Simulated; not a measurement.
## Run report: NbN, single-point calculation

System: NbN (2 atoms in the cell).
Method: DFT PBEsol, scalar-relativistic, plane waves, PAW, PAW set soft_1, no spin polarisation.

The structure derives from an entry of the Crystallography Open Database. Figures and captions count atoms from 1; the log counts them from 0 in places.

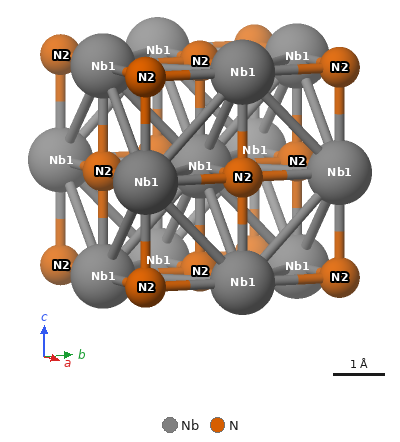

**Figure 1.** The structure as given in the input (ball-and-stick view of the cell 4 times as large as that of the calculation, set on its symmetry axes, seen slightly off an axis; atoms are numbered from 1 in the order of the input).

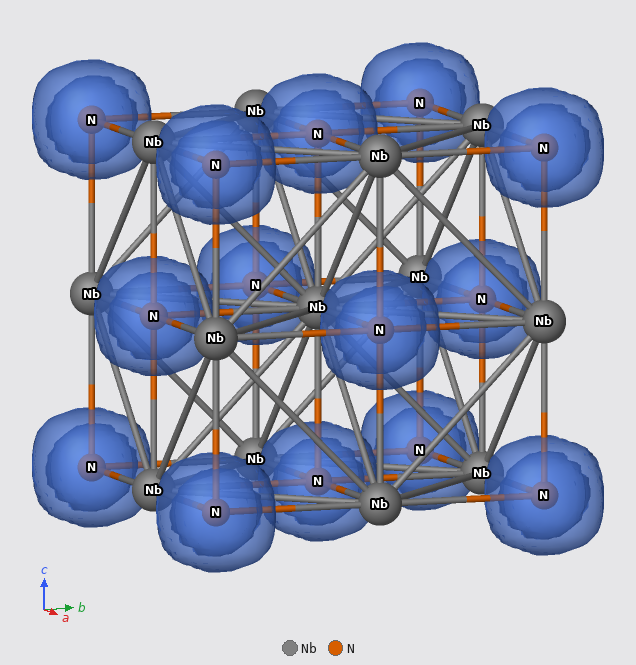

**Figure 2.** Isosurface of the electron localisation function at 0.75 (blue), seen slightly off an axis. Core shells and regions of very low density are left out. Sticks mark near contacts. The outline is the cell set on symmetry axes. Along the contacts the grid gives the following. Nb–N (2.10 Å): the ELF peaks at about 0.80 in the valence shell of N, 0.6 Å from its nucleus, and drops to about 0.20 between the two atoms (a polar contact without a shared pair, in a metal). Nb–Nb (2.97 Å): the ELF is about 0.20 at the midpoint; no shared electron pair. Core electrons are frozen (PAW), so the fields are smoothed inside the atomic spheres.

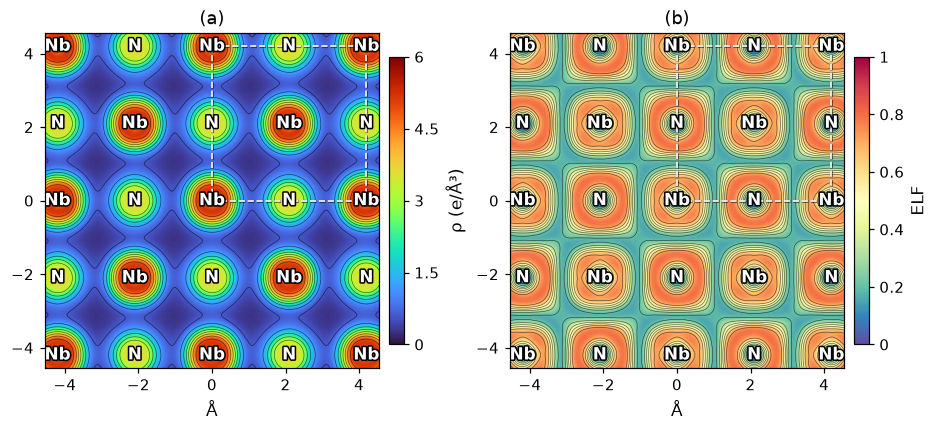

**Figure 3.** (a) valence electron density; (b) ELF on the (100) plane of the conventional cell. Nb–N (2.10 Å): the density is about 0.68 e/Å³ at the midpoint; the ELF peaks at about 0.80 in the valence shell of N, 0.6 Å from its nucleus, and drops to about 0.20 between the two atoms (a polar contact without a shared pair, in a metal). Nb–Nb (2.97 Å): the density is about 0.28 e/Å³ at the midpoint; the ELF is about 0.20 at the midpoint (no shared electron pair). Away from the nuclei the density in this plane falls to 0.28 e/Å³ at its lowest. The strong features right at Nb lie inside the PAW spheres (semicore, d or f shells) and say nothing about bonding.

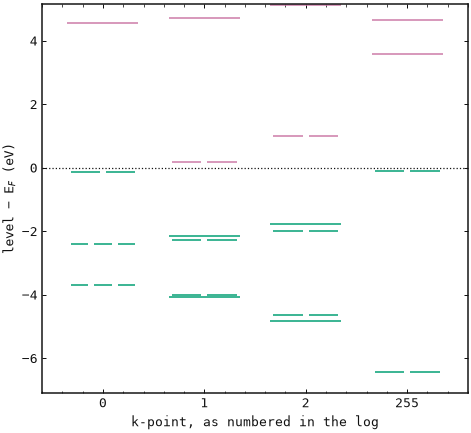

**Figure 4.** Kohn–Sham levels near the Fermi level (dotted) at the few k-points that the log prints; levels within 0.02 eV of each other stand side by side. The system is metallic on the full mesh.

These pictures come from the run below.

Input
```yaml
crystal:
  lattice:
    - [0.0, 2.0987899302, 2.0987899302]
    - [2.0987899302, 0.0, 2.0987899302]
    - [2.0987899302, 2.0987899302, 0.0]
  atoms:
    - { symbol: Nb, position: [0.5, 0.5, 0.5] }
    - { symbol: "N", position: [0.0, 0.0, 0.0] }
basis:
  ecutwfc: 520.0
kpoints:
  mp_grid: { grid: [20, 20, 20] }
hamiltonian:
  xc: pbesol
  pseudopotentials: { kind: paw, paw: { folder: soft_1 } }
scf:
  occupations: { method: gaussian, width: 0.15 }
output:
  forces: true
  stress: true
  eigenvalues: true
  write_density: true
  write_potential: true
  elf: true
  volumetric_format: npy
```

Launched with:
```bash
dft run input.yaml --threads 1 --pin off --max-ram 2048MiB --backend cpu --events-out ev --progress --plain --runs-dir out
```

The program's output
```
Warning: [file] the record states the generating functional pbe (its physics header spells it `PBE`), which answers neither for hamiltonian.xc's functional nor for the pbesol family's — results may be inconsistent (PPs are generated against a specific XC)
Warning: [file] the record states the generating functional pbe (its physics header spells it `PBE`), which answers neither for hamiltonian.xc's functional nor for the pbesol family's — results may be inconsistent (PPs are generated against a specific XC)
Engine: dft, aarch64-unknown-linux-gnu
Pseudopotentials: kind: paw
Pseudopotential: Nb, paw, valence charge 13, recommended cutoff 420 eV (normal), [file]
Pseudopotential: N, paw, valence charge 5, recommended cutoff 420 eV (normal), [file]
Functional definition: PBEsol
  exchange = pbesol_x
  correlation = pbesol_c
Crystal: 2 atoms, lattice volume = 18.490 Å³
Basis set: ecut = 520 eV, 531 PW (Γ), exchange–correlation on 48×48×48 points (8 copies of the dense FFT grid, shifted against one another)
Bands: 13, of which v1, the nominal top of the filled ones, is band 9 counted from 1 (8 counted from 0)
Symmetry: 48 space group operations
Space group: Fm-3m (ITA 225), of the structure as read, at distance tolerance 2.6e-5 Å
k-points: 256 of 8000
Non-local potential: Nb, projectors of the file, l = 0: 3, l = 1: 2, l = 2: 2, l = 3: 1
Non-local potential: N, projectors of the file, l = 0: 2, l = 1: 2, l = 2: 1
PAW form: soft (Blöchl's): semilocal exchange-correlation on the pseudo side does not see the compensation charge
PAW frozen core: Nb, regenerated for the run's functional, and the local potential with it (the file was generated under x = pbe(κ = 0.804, μ = 0.2195149727645171), c = pbe(β = 0.06672455060314922))
PAW frozen core: N, regenerated for the run's functional, and the local potential with it (the file was generated under x = pbe(κ = 0.804, μ = 0.2195149727645171), c = pbe(β = 0.06672455060314922))
PAW one-centre angular grid: Nb, 590 points (default); XC on 64 Gauss nodes
PAW one-centre angular grid: N, 110 points (default); XC on 64 Gauss nodes
Initial density: superposition of atomic densities (chi_scale 0.1, normalization cell, long waves kept (reshape's long-wave potential 0.00 eV rms))
Initial wavefunctions: pseudopotential atomic-orbital guess
Functional: x = pbesol(κ = 0.804, μ = 0.12345679012345678), c = pbesol(β = 0.046)
SCF iter   1: F=—  HF=-4876.797875 eV  |F-HF|=—  |Δ(HF+E_count)|=         —  Δρ=1.23e-1  dr2=3.34e0  ethr=3.10e-3  ⟨swp⟩=5.0  Hψ=36862  notcnv=0  defer=23
automatic band count: the SCF goes on with 17 bands, as 13 were too few: the levels above may hold too much charge
preconditioner: auto → none  [metal: Δε(μ)=0.027 eV  Ē_g=25.933 eV  σ=0.150 eV  W_gap=0.10  n_scr=8 (ndim 8)  ℏωp=34.5 eV  f_vac=0.000  D(μ)=0.57/eV (n_scr^D=0)  sad-step TF]
SCF iter   2: F=—  HF=-4876.366542 eV  |F-HF|=—  |Δ(HF+E_count)|=   4.31e-1  Δρ=8.77e-2  dr2=1.75e0  ethr=3.10e-3  ⟨swp⟩=2.0  Hψ=7590  notcnv=0  defer=697
SCF iter   3: F=—  HF=-4875.900031 eV  |F-HF|=—  |Δ(HF+E_count)|=   4.67e-1  Δρ=1.19e-2  dr2=2.98e-2  ethr=3.10e-3  ⟨swp⟩=2.7  Hψ=6387  notcnv=0  defer=697
SCF iter   4: F=—  HF=-4875.893396 eV  |F-HF|=—  |Δ(HF+E_count)|=   6.63e-3  Δρ=9.68e-4  dr2=2.12e-4  ethr=1.65e-4  ⟨swp⟩=1.1  Hψ=6142  notcnv=0  defer=703
SCF iter   5: F=—  HF=-4875.893369 eV  |F-HF|=—  |Δ(HF+E_count)|=   2.64e-5  Δρ=1.37e-4  dr2=1.77e-6  ethr=1.18e-6  ⟨swp⟩=2.7  Hψ=5757  notcnv=0  defer=703
SCF iter   6: F=—  HF=-4875.893368 eV  |F-HF|=—  |Δ(HF+E_count)|=   1.09e-6  Δρ=2.91e-5  dr2=3.01e-8  ethr=5.56e-10  ⟨swp⟩=13.0  Hψ=30297  notcnv=0
SCF iter   7: F=-4875.893368 eV  HF=-4875.893368 eV  |F-HF|=1.56e-9  |Δ(HF+E_count)|=   1.53e-8  Δρ=3.71e-6  dr2=2.03e-9  ethr=1.67e-10  ⟨swp⟩=5.1  Hψ=19293  notcnv=0
SCF 1 converged in 7 iterations: F = -4875.893368 eV  dr2 = 2.03e-9
  greatest PAW one-centre occupation: 0.998 electrons in one spin orbital (limit 2), on the Nb atom at site 0 (counted from 0), in its partial waves of l = 0
SCF converged after 7 iterations
Free energy (F): -4875.893368 eV
Harris-Foulkes:  -4875.893368 eV  (|F-HF|=1.56e-9)
Internal energy: -4875.884325 eV  (E = F + TS)
E sigma→0 (E₀):  -4875.888847 eV
Entropy (-TS):   -0.009043 eV (-4.522 meV/atom)
Fermi energy:    23.738705 eV
--- Per-component energies (eV) ---
  E_band       = 42.220896
  E_kinetic    = 516.803901
  E_local      = -568.558083  (includes V_loc(G=0)·N_el)
  E_nonlocal   = 130.681397
  E_hartree    = 192.557822
  E_xc         = -228.773023
  E_vxc        = -282.054227  (∫ρ·V_xc dr)
  E_paw        = -3150.188646  (= ΣΔE_a)
  E_vpaw       = -139.767432  (= ΣTr[D̂ρ^β])
  E_aug_tail   = -0.000010  (compensation charges beyond the density's cutoff)
  E_ewald      = -1768.624492
  E_core_change = 0.216808  (= ΣΔE_core)
  E_smearing   = -0.009043  (= −TS)
  E_closure    = 0.000000  (closes the sum)
  Σ components = -4875.893368   (vs F -4875.893368, Δ=0.00e0)
--- Forces (eV/Å), atoms counted from 1 ---
  atom   1  Nb     0.00000000    -0.00000000    -0.00000000
  atom   2  N     -0.00000000     0.00000000     0.00000000
  max |Σ_I F_I| component: 3.32e-29 eV/Å
--- Stress (GPa, compression-positive) ---
       56.296319       0.000000      -0.000000
        0.000000      56.296319      -0.000000
       -0.000000       0.000000      56.296319
  P = ⅓ Tr σ = 56.2963 GPa (562.963 kbar)
--- Band table (eV; the first three rows and the last of 256) ---
  k-point 0: bands = ["-32.4560", "-7.9574", "-7.9574", "-7.9574", "5.3535", "20.0403", "20.0403", "20.0403", "21.3432", "21.3432", "21.3432", "23.6072", "23.6072", "28.3050", "32.9167", "48.9921", "48.9921"]
  k-point 1: bands = ["-32.4499", "-8.0058", "-7.9608", "-7.9608", "5.4286", "19.6646", "19.7375", "19.7375", "21.4674", "21.4674", "21.5758", "23.9328", "23.9328", "28.4540", "33.1210", "48.2197", "48.5836"]
  k-point 2: bands = ["-32.4323", "-8.1442", "-7.9707", "-7.9707", "5.6460", "18.8972", "19.0975", "19.0975", "21.7405", "21.7405", "21.9583", "24.7356", "24.7356", "28.8650", "33.7046", "46.7614", "47.5032"]
  k-point 255: bands = ["-32.1192", "-8.9493", "-8.9493", "-8.5901", "6.7952", "16.2248", "17.3178", "17.3178", "23.6335", "23.6335", "27.3357", "28.4039", "29.3871", "37.0297", "37.0297", "37.4552", "42.0781"]
```

Results in brief

| quantity | value |
| --- | --- |
| outcome | converged |
| space group (tolerance 0.01 Å) | Fm-3m (225) |
| electrons treated | 18 |
| free energy | −4875.8934 eV |
| Fermi energy | 23.739 eV |
| gap on the k-point mesh | none (metallic) |
| pressure | 56.30 GPa |
| largest force (length of the vector) | under 0.001 eV/Å |
| hardware | 1 thread of Arm Neoverse N1, 98 GiB of memory available, shared host |
| wall time | 16 s |
| peak memory | 0.37 GiB |

Warnings of the run: the PAW datasets were made with another functional. The cell is under a pressure of 56 GPa at this level, so it is not at its equilibrium volume.
